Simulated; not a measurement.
Single-point calculation of CaCd₂As₂

- system: CaCd₂As₂ (5 atoms in the cell)
- method: DFT r2SCAN, scalar-relativistic, plane waves, PAW, no spin polarisation

The structure derives from an entry of the Crystallography Open Database. It belongs to a series of runs on one base structure; here: band edges sought over the zone.

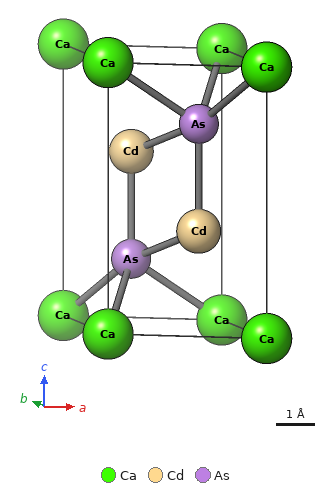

**Figure 1.** The structure as given in the input (ball-and-stick view of the cell of the calculation, seen slightly off an axis). An atom can appear more than once, as a periodic image. Near neighbours in the periodic cell (some may lie outside the picture): Ca has 6 As at 3.04 to 3.08 Å; Cd has 4 As at 2.69 to 2.86 Å; As has 3 Ca at 3.04 to 3.08 Å and 4 Cd at 2.69 to 2.86 Å.

**Input**
```yaml
crystal:
  lattice:
    - [4.3198742467, -0.000899421, 0.0]
    - [-2.1607359153, 3.8398463735, 0.0]
    - [0.0, 0.0, 7.2290805025]
  atoms:
    - { symbol: Ca, position: [0.0, 0.0, 0.0] }
    - { symbol: Cd, position: [0.3363567318, 0.6725458212, 0.6326086947] }
    - { symbol: Cd, position: [0.6636432682, 0.3274541788, 0.3673913053] }
    - { symbol: As, position: [0.3331477316, 0.6663065987, 0.2372932933] }
    - { symbol: As, position: [0.6668522684, 0.3336934013, 0.7627067067] }
basis:
  ecutwfc: 500
kpoints:
  mp_grid: { grid: [6, 6, 4] }
  band_path: { path: [VBM, CBM], npoints: 2 }
hamiltonian:
  xc: r2scan
scf:
  occupations: { method: gaussian, width: 0.02 }
output:
  forces: true
  stress: true
  eigenvalues: true
checkpoint:
  read: start.run
  write: ck
  compress: false
  write_wavefunctions: false
  write_every: 100000
```

Run on 1 thread of Arm Neoverse V1, 24 GiB of memory available, shared host.

Launch command:
```bash
dft run input.yaml --threads 1 --pin off --max-ram 2560MiB --backend cpu --events-out ev --progress --plain --runs-dir out
```

**Output**
```
Engine: dft, aarch64-unknown-linux-gnu
Pseudopotentials: kind: paw
Pseudopotential: Ca, paw, valence charge 10, recommended cutoff 500 eV (meta_gga), Ca.paw
Pseudopotential: Cd, paw, valence charge 20, recommended cutoff 500 eV (meta_gga), Cd.paw
Pseudopotential: As, paw, valence charge 15, recommended cutoff 500 eV (meta_gga), As.paw
Functional definition: r2SCAN
  parameter k0 = 0.174
  parameter k1 = 0.065
  parameter a1 = 4.9479
  exchange = r2scan_x(k0 = k0, k1 = k1, a1 = a1)
  correlation = r2scan_c
Crystal: 5 atoms, lattice volume = 119.899 Å³
Basis set: ecut = 500 eV, 3019 PW (Γ), exchange–correlation on 128×144×216 points (64 copies of the dense FFT grid, shifted against one another)
Bands: 48, of which v1, the nominal top of the filled ones, is band 40 counted from 1 (39 counted from 0)
Symmetry: 2 space group operations
Space group: P-1 (ITA 2), of the structure as read, at distance tolerance 4.9e-5 Å
k-points: 76 of 144
Non-local potential: Ca, projectors of the file, l = 0: 3, l = 1: 2, l = 2: 2
Non-local potential: Cd, projectors of the file, l = 0: 3, l = 1: 2, l = 2: 2, l = 3: 1
Non-local potential: As, projectors of the file, l = 0: 2, l = 1: 2, l = 2: 3, l = 3: 1
PAW form: soft (Blöchl's): semilocal exchange-correlation on the pseudo side does not see the compensation charge
PAW frozen core: Ca, regenerated for the run's functional (the file was generated under x = pbe(κ = 0.804, μ = 0.2195149727645171), c = pbe(β = 0.06672455060314922))
PAW frozen core: Cd, regenerated for the run's functional (the file was generated under x = pbe(κ = 0.804, μ = 0.2195149727645171), c = pbe(β = 0.06672455060314922))
PAW frozen core: As, regenerated for the run's functional (the file was generated under x = pbe(κ = 0.804, μ = 0.2195149727645171), c = pbe(β = 0.06672455060314922))
PAW one-centre angular grid: Ca, 302 points (default); XC on 160 Gauss nodes
PAW one-centre angular grid: Cd, 590 points (default); XC on 160 Gauss nodes
PAW one-centre angular grid: As, 590 points (default); XC on 160 Gauss nodes
Initial density: read from a saved state, or passed on in memory by an earlier SCF of this step, an earlier step, the calling program or the single point that the run made first
Initial wavefunctions: pseudopotential atomic-orbital guess
Functional: x = r2scan, c = r2scan; τ floored in thin density (d = 2e-4 eV/Å³)
iter 1 solved again at ethr=1.98e-8 eV; its pass at ethr=3.10e-3 eV (dr2=1.58e-5 eV) is discarded
SCF iter   1: F=—  HF=-28090.900168 eV  |F-HF|=—  |Δ(HF+E_count)|=         —  Δρ=1.81e-7  dr2=1.93e-11  dr2_τ=3.84e-12  ethr=1.98e-8  ⟨swp⟩=3.9  Hψ=24735  notcnv=0
eigensolver tolerance schedule: the retry pair's looser diagonalisation over-reported the residual by 820915.26 of it (diagonalisation noise at an unbounded share of the residual, at the tolerance the schedule requests for it); recorded, not acted on — ethr = c·dr2/N_el stays at c = 1.0e-1
preconditioner: auto → Resta (q_TF=auto, 2.550 Å⁻¹)  ε∞=4.5  [insulator: Δε(μ)=0.699 eV  Ē_g=10.846 eV  σ=0.020 eV  W_gap=1.00  n_scr=34 (ndim 8)  ℏωp=20.3 eV  f_vac=0.039  D(μ)=0.00/eV (n_scr^D=0)  ε∞_Penn≈4.5]
SCF iter   2: F=-28090.900168 eV  HF=-28090.900168 eV  |F-HF|=1.46e-11  |Δ(HF+E_count)|=   8.18e-9  Δρ=1.10e-7  dr2=7.21e-12  dr2_τ=2.92e-12  ethr=1.00e-12  ⟨swp⟩=5.9  Hψ=13577  notcnv=0
SCF 1 converged in 2 iterations: F = -28090.900168 eV  dr2 = 7.21e-12
  greatest PAW one-centre occupation: 1.001 electrons in one spin orbital (limit 2), on the Cd atom at site 2 (counted from 0), in its partial waves of l = 1
NSCF: frozen V_eff on 112 k-points
NSCF: frozen V_eff on 112 k-points
NSCF: frozen V_eff on 112 k-points
NSCF: frozen V_eff on 57 k-points
NSCF: frozen V_eff on 16 k-points
NSCF: frozen V_eff on 10 k-points
NSCF: frozen V_eff on 10 k-points
NSCF: frozen V_eff on 10 k-points
NSCF: frozen V_eff on 10 k-points
NSCF: frozen V_eff on 10 k-points
NSCF: frozen V_eff on 3 k-points
SCF converged after 2 iterations
Free energy (F): -28090.900168 eV
Harris-Foulkes:  -28090.900168 eV  (|F-HF|=1.46e-11)
Internal energy: -28090.900168 eV  (E = F + TS)
E sigma→0 (E₀):  -28090.900168 eV
Fermi energy:    10.746876 eV
--- Per-component energies (eV) ---
  E_band       = -1577.731777
  E_kinetic    = 1496.669671
  E_local      = -11727.539966  (includes V_loc(G=0)·N_el)
  E_nonlocal   = -1209.252985
  E_hartree    = 5703.191271
  E_xc         = -624.053774
  E_vxc        = -857.352755  (∫ρ·V_xc dr)
  E_paw        = -12770.269141  (= ΣΔE_a)
  E_vpaw       = -741.792408  (= ΣTr[D̂ρ^β])
  E_aug_tail   = -0.000004  (compensation charges beyond the density's cutoff)
  E_vtau       = 55.153946  (kinetic-family band-sum trace: ∫τ·v_τ [+ j·A + Jᵃ·Aᵃ] dr)
  E_ewald      = -8955.380217
  E_core_change = -4.265022  (= ΣΔE_core)
  E_smearing   = -0.000000  (= −TS)
  E_closure    = 0.000000  (closes the sum)
  Σ components = -28090.900168   (vs F -28090.900168, Δ=0.00e0)
--- Forces (eV/Å), atoms counted from 1 ---
  atom   1  Ca     0.00000000     0.00000000     0.00000000
  atom   2  Cd     0.00007757     0.00171049     0.00084823
  atom   3  Cd    -0.00007757    -0.00171049    -0.00084823
  atom   4  As    -0.00000520     0.00072725    -0.00248497
  atom   5  As     0.00000520    -0.00072725     0.00248497
  max |Σ_I F_I| component: 0.00e0 eV/Å
--- Stress (GPa, compression-positive) ---
        1.922888       0.015045      -0.000650
        0.015045       0.018098      -0.011401
       -0.000650      -0.011401       0.010502
  P = ⅓ Tr σ = 0.6505 GPa (6.505 kbar)
--- Band table (eV; the first three rows and the last of 76) ---
  k-point 0: bands = ["-95.2882", "-95.2871", "-55.4456", "-55.4393", "-55.4382", "-55.4368", "-55.4332", "-55.4297", "-32.5387", "-25.2380", "-25.2380", "-25.2335", "-25.2335", "-25.2325", "-25.2325", "-25.2232", "-25.2229", "-25.2223", "-25.2221", "-12.7088", "-12.6490", "-12.6483", "-1.6046", "-1.0097", "0.9287", "0.9431", "0.9607", "0.9621", "1.2927", "1.3040", "1.4478", "1.5048", "1.6047", "1.6121", "5.1496", "8.9778", "9.1392", "10.1012", "10.2727", "10.3972", "11.0966", "11.5438", "12.9797", "13.3063", "13.3628", "14.2216", "14.3817", "15.2961"]
  k-point 1: bands = ["-95.2882", "-95.2871", "-55.4457", "-55.4393", "-55.4382", "-55.4368", "-55.4332", "-55.4297", "-32.5387", "-25.2380", "-25.2379", "-25.2336", "-25.2335", "-25.2326", "-25.2324", "-25.2232", "-25.2229", "-25.2223", "-25.2221", "-12.7089", "-12.6490", "-12.6483", "-1.5128", "-1.0866", "0.9257", "0.9402", "0.9618", "0.9634", "1.2959", "1.3070", "1.3380", "1.4736", "1.6028", "1.6098", "5.5901", "9.0530", "9.1139", "9.2688", "10.0194", "10.1686", "11.3916", "12.1256", "13.3326", "13.3637", "13.4287", "14.3664", "14.5209", "15.4320"]
  k-point 2: bands = ["-95.2882", "-95.2871", "-55.4457", "-55.4393", "-55.4382", "-55.4368", "-55.4332", "-55.4297", "-32.5387", "-25.2380", "-25.2379", "-25.2336", "-25.2334", "-25.2326", "-25.2324", "-25.2231", "-25.2229", "-25.2223", "-25.2221", "-12.7090", "-12.6490", "-12.6483", "-1.3108", "-1.2746", "0.9227", "0.9374", "0.9630", "0.9647", "1.2162", "1.2991", "1.3100", "1.4688", "1.6009", "1.6077", "6.1743", "8.2067", "9.3819", "9.5108", "9.6606", "9.8383", "11.4573", "12.3351", "13.3537", "13.4268", "14.6032", "14.6167", "14.9384", "15.1071"]
  k-point 75: bands = ["-95.2879", "-95.2874", "-55.4443", "-55.4442", "-55.4377", "-55.4345", "-55.4333", "-55.4293", "-32.5365", "-25.2381", "-25.2378", "-25.2334", "-25.2334", "-25.2326", "-25.2323", "-25.2230", "-25.2230", "-25.2219", "-25.2217", "-12.7017", "-12.6921", "-12.6590", "-0.9937", "-0.9333", "1.0254", "1.0954", "1.1778", "1.1878", "1.2495", "1.3176", "1.3734", "1.5992", "1.7912", "1.9459", "5.2887", "5.4399", "7.9190", "8.0200", "9.0431", "9.1824", "12.0450", "12.3498", "12.3782", "13.0132", "14.3138", "14.8436", "15.0064", "15.9626"]
```

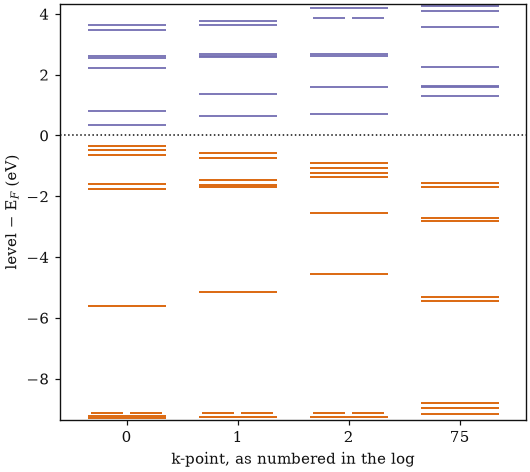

**Figure 2.** Kohn–Sham levels near the Fermi level (dotted) at the few k-points that the log prints; levels within 0.02 eV of each other stand side by side. Among these points the highest filled and lowest empty levels are 0.70 eV apart, which is the gap on the mesh.

**Summary**

| quantity | value |
| --- | --- |
| outcome | converged |
| space group (tolerance 0.01 Å) | C2/m (12) |
| electrons treated | 80 |
| free energy | −28090.9002 eV |
| Fermi energy | 10.747 eV |
| gap on the k-point mesh | 0.70 eV |
| gap on the band path | 0.70 eV |
| pressure | 0.65 GPa |
| largest force (length of the vector) | 0.003 eV/Å |
| wall time | 2.4 min |
| peak memory | 0.86 GiB |
